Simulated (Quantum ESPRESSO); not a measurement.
# Angle-resolved view of monolayer H-MoS2, strain +3 %, part 3 of 4

Aim: the bands that angle-resolved photoemission would see on monolayer H-MoS2, strain +3 %, and the vacuum level.

Quantum ESPRESSO 7.5; DFT, PBEsol, plane waves, ultrasoft GBRV pseudopotentials, scalar-relativistic.

So far, gap on the k-mesh (eV): step 3 (relaxation) 0.944.

**4. Self-consistent run**

The self-consistent run comes first.

scf.in reads:

```
&control
  calculation = 'scf'
  prefix = 'pes'
  outdir = './tmp'
  pseudo_dir = './pp'
  tprnfor = .true.
/
&system
  ibrav = 0
  nat = 3
  ntyp = 2
  ecutwfc = 40.0
  ecutrho = 200.0
  occupations = 'smearing'
  nbnd = 21
  smearing = 'fd'
  degauss = 0.00147
/
&electrons
  conv_thr = 1.8e-08
  mixing_beta = 0.3
  electron_maxstep = 120
  mixing_mode = 'local-TF'
/
ATOMIC_SPECIES
S 32.0600 s_pbesol_v1.4.uspp.F.UPF
Mo 95.9500 mo_pbesol_v1.uspp.F.UPF
CELL_PARAMETERS angstrom
 3.264069800 0.000000000 0.000000000
 -1.632034900 2.826766050 0.000000000
 0.000000000 0.000000000 18.130295280
ATOMIC_POSITIONS crystal
S 0.666666670 0.333333330 0.583556310
Mo 0.333333330 0.666666670 0.500000000
S 0.666666670 0.333333330 0.416443690
K_POINTS automatic
12 12 1 0 0 0
```

On the command line:

```
$ OMP_NUM_THREADS=1 mpirun -n 4 pw.x -nk 4 -in scf.in > scf.out
```

The program printed:

```text
[banner, memory and clock lines left out]
Program PWSCF v.7.5 starts

          URL

     Message from routine setup:
     using ibrav=0 with symmetry is DISCOURAGED, use correct ibrav instead

     G-vector sticks info

     bravais-lattice index     =            0
     lattice parameter (alat)  =       6.1682  a.u.
     unit-cell volume          =    1128.8878 (a.u.)^3
     number of atoms/cell      =            3
     number of atomic types    =            2
     number of electrons       =        26.00
     number of Kohn-Sham states=           21
     kinetic-energy cutoff     =      40.0000  Ry
     charge density cutoff     =     200.0000  Ry
     scf convergence threshold =      1.8E-08
     mixing beta               =       0.3000
     number of iterations used =            8  local-TF  mixing
     Exchange-correlation= SLA  PW   PSX  PSC
                           (   1   4  10   8   0   0   0)

     celldm(1)=   6.168198  celldm(2)=   0.000000  celldm(3)=   0.000000
     celldm(4)=   0.000000  celldm(5)=   0.000000  celldm(6)=   0.000000

     crystal axes: (cart. coord. in units of alat)
               a(1) = (   1.000000   0.000000   0.000000 )
               a(2) = (  -0.500000   0.866025   0.000000 )
               a(3) = (   0.000000   0.000000   5.554506 )

     reciprocal axes: (cart. coord. in units 2 pi/alat)
               b(1) = (  1.000000  0.577351 -0.000000 )
               b(2) = (  0.000000  1.154701  0.000000 )
               b(3) = (  0.000000 -0.000000  0.180034 )

     PseudoPot. # 1 for S  read from file:
     ./pp/s_pbesol_v1.4.uspp.F.UPF
     Pseudo is Ultrasoft + core correction, Zval =  6.0
     Generated by new atomic code, or converted to UPF format
     Using radial grid of  907 points,  6 beta functions with:
                l(1) =   0
                l(2) =   0
                l(3) =   1
                l(4) =   1
                l(5) =   2
                l(6) =   2
     Q(r) pseudized with  8 coefficients,  rinner =    1.300   1.300   1.300
                                                       1.300   1.300

     PseudoPot. # 2 for Mo read from file:
     ./pp/mo_pbesol_v1.uspp.F.UPF
     Pseudo is Ultrasoft + core correction, Zval = 14.0
     Generated by new atomic code, or converted to UPF format
     Using radial grid of  889 points,  6 beta functions with:
                l(1) =   0
                l(2) =   0
                l(3) =   1
                l(4) =   1
                l(5) =   2
                l(6) =   2
     Q(r) pseudized with  6 coefficients,  rinner =    1.000   1.000   1.000
                                                       1.000   1.000

     atomic species   valence    mass     pseudopotential
     S                 6.00    32.06000     S ( 1.00)
     Mo               14.00    95.95000     Mo( 1.00)

     12 Sym. Ops. (no inversion) found

   Cartesian axes

     site n.     atom                  positions (alat units)
         1        S      tau(   1) = (   0.5000000   0.2886750   3.2413670  )
         2        Mo     tau(   2) = (  -0.0000000   0.5773500   2.7772530  )
         3        S      tau(   3) = (   0.5000000   0.2886750   2.3131390  )

     number of k points=    19  Fermi-Dirac smearing, width (Ry)=  0.0015
                       cart. coord. in units 2pi/alat
        k(    1) = (   0.0000000   0.0000000   0.0000000), wk =   0.0138889
        k(    2) = (   0.0000000   0.0962251   0.0000000), wk =   0.0833333
        k(    3) = (   0.0000000   0.1924502   0.0000000), wk =   0.0833333
        k(    4) = (   0.0000000   0.2886753   0.0000000), wk =   0.0833333
        k(    5) = (   0.0000000   0.3849004   0.0000000), wk =   0.0833333
        k(    6) = (   0.0000000   0.4811254   0.0000000), wk =   0.0833333
        k(    7) = (   0.0000000  -0.5773505   0.0000000), wk =   0.0416667
        k(    8) = (   0.0833333   0.1443376   0.0000000), wk =   0.0833333
        k(    9) = (   0.0833333   0.2405627   0.0000000), wk =   0.1666667
        k(   10) = (   0.0833333   0.3367878   0.0000000), wk =   0.1666667
        k(   11) = (   0.0833333   0.4330129   0.0000000), wk =   0.1666667
        k(   12) = (   0.0833333   0.5292380   0.0000000), wk =   0.1666667
        k(   13) = (   0.1666667   0.2886753   0.0000000), wk =   0.0833333
        k(   14) = (   0.1666667   0.3849004   0.0000000), wk =   0.1666667
        k(   15) = (   0.1666667   0.4811254   0.0000000), wk =   0.1666667
        k(   16) = (   0.1666667   0.5773505   0.0000000), wk =   0.0833333
        k(   17) = (   0.2500000   0.4330129   0.0000000), wk =   0.0833333
        k(   18) = (   0.2500000   0.5292380   0.0000000), wk =   0.1666667
        k(   19) = (   0.3333333   0.5773505   0.0000000), wk =   0.0277778

     Dense  grid:    53795 G-vectors     FFT dimensions: (  27,  27, 160)

     Smooth grid:    38681 G-vectors     FFT dimensions: (  25,  25, 144)

     Initial potential from superposition of free atoms

     starting charge      25.9990, renormalised to      26.0000

     negative rho (up, down):  2.554E-03 0.000E+00
     Starting wfcs are   21 randomized atomic wfcs

     per-process dynamical memory:    44.8 Mb

     Self-consistent Calculation

     iteration #  1     ecut=    40.00 Ry     beta= 0.30
     Davidson diagonalization with overlap
     ethr =  1.00E-02,  avg # of iterations =  7.3

     Threshold (ethr) on eigenvalues was too large:
     Diagonalizing with lowered threshold

     Davidson diagonalization with overlap
     ethr =  2.96E-04,  avg # of iterations =  6.1

     negative rho (up, down):  1.599E-03 0.000E+00

     total energy              =    -187.58222039 Ry
     estimated scf accuracy    <       0.09123501 Ry

     iteration #  2     ecut=    40.00 Ry     beta= 0.30
     Davidson diagonalization with overlap
     ethr =  3.51E-04,  avg # of iterations =  1.1

     negative rho (up, down):  3.458E-04 0.000E+00

     total energy              =    -187.55533104 Ry
     estimated scf accuracy    <       0.06534356 Ry

     iteration #  3     ecut=    40.00 Ry     beta= 0.30
     Davidson diagonalization with overlap
     ethr =  2.51E-04,  avg # of iterations =  2.2

     negative rho (up, down):  2.645E-04 0.000E+00

     total energy              =    -187.56437572 Ry
     estimated scf accuracy    <       0.01094301 Ry

     iteration #  4     ecut=    40.00 Ry     beta= 0.30
     Davidson diagonalization with overlap
     ethr =  4.21E-05,  avg # of iterations =  3.9

     negative rho (up, down):  2.020E-04 0.000E+00

     total energy              =    -187.56383571 Ry
     estimated scf accuracy    <       0.00706931 Ry

     iteration #  5     ecut=    40.00 Ry     beta= 0.30
     Davidson diagonalization with overlap
     ethr =  2.72E-05,  avg # of iterations =  4.3

     negative rho (up, down):  2.075E-04 0.000E+00

     total energy              =    -187.56354918 Ry
     estimated scf accuracy    <       0.00218074 Ry

     iteration #  6     ecut=    40.00 Ry     beta= 0.30
     Davidson diagonalization with overlap
     ethr =  8.39E-06,  avg # of iterations =  5.7

     negative rho (up, down):  2.240E-04 0.000E+00

     total energy              =    -187.56355700 Ry
     estimated scf accuracy    <       0.00083090 Ry

     iteration #  7     ecut=    40.00 Ry     beta= 0.30
     Davidson diagonalization with overlap
     ethr =  3.20E-06,  avg # of iterations =  4.5

     negative rho (up, down):  2.786E-03 0.000E+00

     total energy              =    -187.56346140 Ry
     estimated scf accuracy    <       0.00064066 Ry

     iteration #  8     ecut=    40.00 Ry     beta= 0.30
     Davidson diagonalization with overlap
     ethr =  2.46E-06,  avg # of iterations =  6.2

     negative rho (up, down):  2.435E-03 0.000E+00

     total energy              =    -187.56352347 Ry
     estimated scf accuracy    <       0.00012375 Ry

     iteration #  9     ecut=    40.00 Ry     beta= 0.30
     Davidson diagonalization with overlap
     ethr =  4.76E-07,  avg # of iterations =  1.1

     negative rho (up, down):  3.353E-03 0.000E+00

     total energy              =    -187.56360907 Ry
     estimated scf accuracy    <       0.00007461 Ry

     iteration # 10     ecut=    40.00 Ry     beta= 0.30
     Davidson diagonalization with overlap
     ethr =  2.87E-07,  avg # of iterations =  5.1

     negative rho (up, down):  2.920E-03 0.000E+00

     total energy              =    -187.56361310 Ry
     estimated scf accuracy    <       0.00000516 Ry

     iteration # 11     ecut=    40.00 Ry     beta= 0.30
     Davidson diagonalization with overlap
     ethr =  1.99E-08,  avg # of iterations =  2.4

     negative rho (up, down):  2.711E-03 0.000E+00

     total energy              =    -187.56361559 Ry
     estimated scf accuracy    <       0.00000177 Ry

     iteration # 12     ecut=    40.00 Ry     beta= 0.30
     Davidson diagonalization with overlap
     ethr =  6.79E-09,  avg # of iterations =  2.1

     negative rho (up, down):  2.705E-03 0.000E+00

     total energy              =    -187.56361589 Ry
     estimated scf accuracy    <       0.00000008 Ry

     iteration # 13     ecut=    40.00 Ry     beta= 0.30
     Davidson diagonalization with overlap
     ethr =  2.97E-10,  avg # of iterations =  4.1

     negative rho (up, down):  2.701E-03 0.000E+00

     total energy              =    -187.56361608 Ry
     estimated scf accuracy    <       0.00000002 Ry

     iteration # 14     ecut=    40.00 Ry     beta= 0.30
     Davidson diagonalization with overlap
     ethr =  8.31E-11,  avg # of iterations =  2.0

     negative rho (up, down):  2.696E-03 0.000E+00

     End of self-consistent calculation

          k = 0.0000 0.0000 0.0000 (  4881 PWs)   bands (ev):

   -61.6982 -35.8167 -35.6977 -35.6977 -14.7889 -13.3472  -6.3179  -3.7186
    -3.7186  -2.5875  -2.5875  -2.2609  -0.5123   1.7507   1.7507   2.1313
     2.1313   4.2762   4.7438   4.7730   5.5422

          k = 0.0000 0.0962 0.0000 (  4817 PWs)   bands (ev):

   -61.6964 -35.8127 -35.7180 -35.7023 -14.6954 -13.3138  -6.2144  -3.9224
    -3.6192  -3.0550  -2.7356  -1.9203  -0.5991   1.6273   1.9044   1.9294
     2.0162   4.4441   4.8725   5.1577   5.7265

          k = 0.0000 0.1925 0.0000 (  4799 PWs)   bands (ev):

   -61.6914 -35.8020 -35.7731 -35.7149 -14.4310 -13.2192  -5.9581  -4.3810
    -3.6761  -3.3393  -3.0877  -1.7688  -0.9180   1.5688   1.5866   1.7404
     2.3514   4.8462   5.2484   5.8144   6.4993

          k = 0.0000 0.2887 0.0000 (  4817 PWs)   bands (ev):

   -61.6846 -35.8476 -35.7873 -35.7321 -14.0439 -13.0814  -5.8010  -4.7258
    -4.2909  -3.4859  -2.9378  -1.9442  -1.4140   1.4404   1.4608   1.9244
     2.8108   5.4537   5.8454   6.3546   7.4172

          k = 0.0000 0.3849 0.0000 (  4839 PWs)   bands (ev):

   -61.6777 -35.9211 -35.7726 -35.7492 -13.6176 -12.9319  -6.0352  -4.8416
    -4.7304  -3.8228  -2.5154  -2.1942  -1.7117   1.2236   1.5220   2.4347
     3.1671   6.1335   6.5718   6.7596   7.1146

          k = 0.0000 0.4811 0.0000 (  4838 PWs)   bands (ev):

   -61.6727 -35.9744 -35.7617 -35.7617 -13.2716 -12.8136  -6.3378  -5.2347
    -4.7762  -4.0422  -2.3578  -2.1978  -1.5861   1.1269   1.5995   2.8245
     3.3742   5.6243   6.9459   7.0624   7.7376

          k = 0.0000-0.5774 0.0000 (  4836 PWs)   bands (ev):

   -61.6709 -35.9938 -35.7663 -35.7578 -13.1357 -12.7681  -6.4601  -5.3783
    -4.8357  -4.1179  -2.4106  -2.0815  -1.4279   1.1084   1.6239   2.9570
     3.4400   5.2013   6.9933   7.3564   8.0801

          k = 0.0833 0.1443 0.0000 (  4799 PWs)   bands (ev):

   -61.6930 -35.8054 -35.7547 -35.7120 -14.5164 -13.2496  -6.0309  -4.2481
    -3.4637  -3.4359  -3.0669  -1.7149  -0.8046   1.4979   1.6392   1.8139
     2.2716   4.7202   5.1250   5.6773   6.2240

          k = 0.0833 0.2406 0.0000 (  4807 PWs)   bands (ev):

[...]
2.7663   5.2262   5.6142   6.2109   7.2809

          k = 0.0833 0.3368 0.0000 (  4823 PWs)   bands (ev):

[...]
3.1770   5.9230   6.2998   6.7734   7.5070

          k = 0.0833 0.4330 0.0000 (  4832 PWs)   bands (ev):

[...]
3.3688   6.1709   6.9563   7.0204   7.5489

          k = 0.0833 0.5292 0.0000 (  4836 PWs)   bands (ev):

[...]
3.3178   5.4566   7.3667   7.5242   8.0612

          k = 0.1667 0.2887 0.0000 (  4816 PWs)   bands (ev):

[...]
3.2382   5.8362   6.2018   6.7707   7.9564

          k = 0.1667 0.3849 0.0000 (  4845 PWs)   bands (ev):

[...]
3.4945   6.5272   6.9540   7.1662   7.6095

          k = 0.1667 0.4811 0.0000 (  4825 PWs)   bands (ev):

[...]
3.4886   6.0678   7.6394   7.7169   8.2632

          k = 0.1667 0.5774 0.0000 (  4816 PWs)   bands (ev):

   -61.6693 -35.9699 -35.8122 -35.7544 -13.0329 -12.7094  -6.0787  -5.7666
    -4.7454  -3.8874  -3.2365  -2.4570  -1.2635   0.9602   1.9774   2.7316
     3.4000   5.6501   8.1349   8.1858   8.3764

          k = 0.2500 0.4330 0.0000 (  4812 PWs)   bands (ev):

   -61.6709 -35.9397 -35.8220 -35.7578 -13.1561 -12.7479  -5.8675  -5.6587
    -4.4549  -3.8997  -3.7345  -2.2636  -1.4575   1.1318   1.7768   2.2929
     3.6147   6.5697   7.3641   7.7120   8.0113

          k = 0.2500 0.5292 0.0000 (  4822 PWs)   bands (ev):

   -61.6684 -35.9438 -35.8511 -35.7524 -12.9735 -12.6737  -5.9714  -5.6999
    -4.6227  -4.0421  -3.7157  -2.5522  -1.1552   0.7172   2.2808   2.4579
     3.6387   6.0778   7.2497   8.3477   8.8512

          k = 0.3333 0.5774 0.0000 (  4830 PWs)   bands (ev):

   -61.6675 -35.9235 -35.8838 -35.7504 -12.9079 -12.6425  -6.1129  -5.2947
    -4.8364  -4.4089  -3.5558  -2.7204  -0.9544   0.4322   2.4173   2.5651
     3.7304   6.1336   6.8174   8.6488   9.3917

     the Fermi energy is    -0.0427 ev

!    total energy              =    -187.56361609 Ry
     estimated scf accuracy    <          5.2E-09 Ry
     smearing contrib. (-TS)   =      -0.00000000 Ry
     internal energy E=F+TS    =    -187.56361609 Ry

     The total energy is F=E-TS. E is the sum of the following terms:
     one-electron contribution =    -932.93487925 Ry
     hartree contribution      =     466.92489438 Ry
     xc contribution           =     -35.89940930 Ry
     ewald contribution        =     314.34577808 Ry

     convergence has been achieved in  14 iterations

     negative rho (up, down):  2.696E-03 0.000E+00

     Forces acting on atoms (cartesian axes, Ry/au):

     atom    1 type  1   force =     0.00000000   -0.00000000    0.00184914
     atom    2 type  2   force =     0.00000000    0.00000000    0.00000000
     atom    3 type  1   force =     0.00000000   -0.00000000   -0.00184914

     Total force =     0.002615     Total SCF correction =     0.000008

     XML data file, charge density, pseudopotentials, collected wavefunctions

                                        0.00s GPU  (     353 calls)
```

Wall time 18 s (4 MPI ranks of Arm Neoverse V1, shared host).

This step gave:

```yaml
free_energy: -2551.9330 eV
fermi_energy: -0.04266 eV
gap_on_the_k_mesh: 0.9444 eV
```

**5. Planar potential and vacuum level**

pp.x writes the bare plus Hartree potential and average.x takes its planar mean, whose flat part in the vacuum is the vacuum level.

pp.in reads:

```
&inputpp
  prefix = 'pes'
  outdir = './tmp'
  filplot = 'v.dat'
  plot_num = 11
/
```

average.in reads:

```
1
v.dat
1.0
400
3
3.779
```

On the command line:

```
$ OMP_NUM_THREADS=1 pp.x -in pp.in > pp.out
$ OMP_NUM_THREADS=1 average.x < average.in > average.out
```

The program printed:

```text
[banner, memory and clock lines left out]
Program POST-PROC v.7.5 starts

          URL

     ./tmp/pes.save/

     IMPORTANT: XC functional enforced from input :
     Exchange-correlation= PBESOL
                           (   1   4  10   8   0   0   0)
     Any further DFT definition will be discarded
     Please, verify this is what you really want

     G-vector sticks info

     negative rho (up, down):  2.696E-03 0.000E+00

     Calling punch_plot, plot_num =  11
     Writing data to file  v.dat
     Message from routine chdens:
     namelist plot not found or invalid, exiting
```

It took 1.8 s on 1 MPI rank.

This step gave:

```yaml
ionisation_potential_upper_face: 5.749 eV
upper_vacuum_level_less_the_lowest_empty_level_kohn_sham_affinity: 4.805 eV
ionisation_potential_lower_face: 5.749 eV
```

From the valence-band maximum. The planar mean, electrostatic potential by z:

```csv
z (Å),"planar mean, electrostatic potential (eV)"
0,5.75
2,5.75
4,5.75
6,5.38
8,-8.15
10,-6.54
12,5.19
14,5.75
16,5.75
18,5.75
```

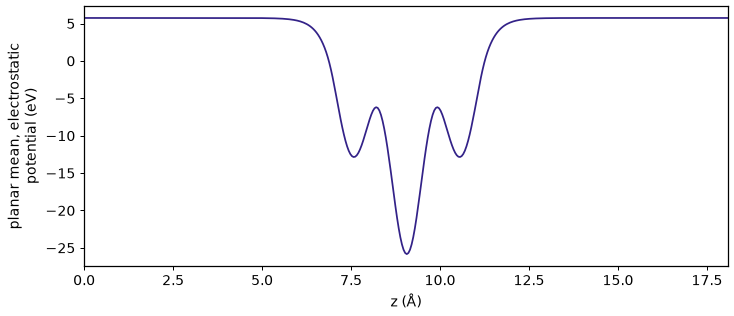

Planar mean, electrostatic potential against z.

(Continued in part 4 of 4.)

[Logs are printed without paths, hosts, clocks, repeated set-up lines and the standing remarks that a program may print on its own settings, such as how far it seeks lower states.]

[Hosts, paths, dates, database ids (printed as entryN), source tags and the programs' standing remarks are cut or masked in the printed files.]

[Maps of the electrostatic potential energy from the unnamed code leave out the sawtooth potential of an applied field or a dipole correction, so their vacuum need not be flat; work functions include it.]
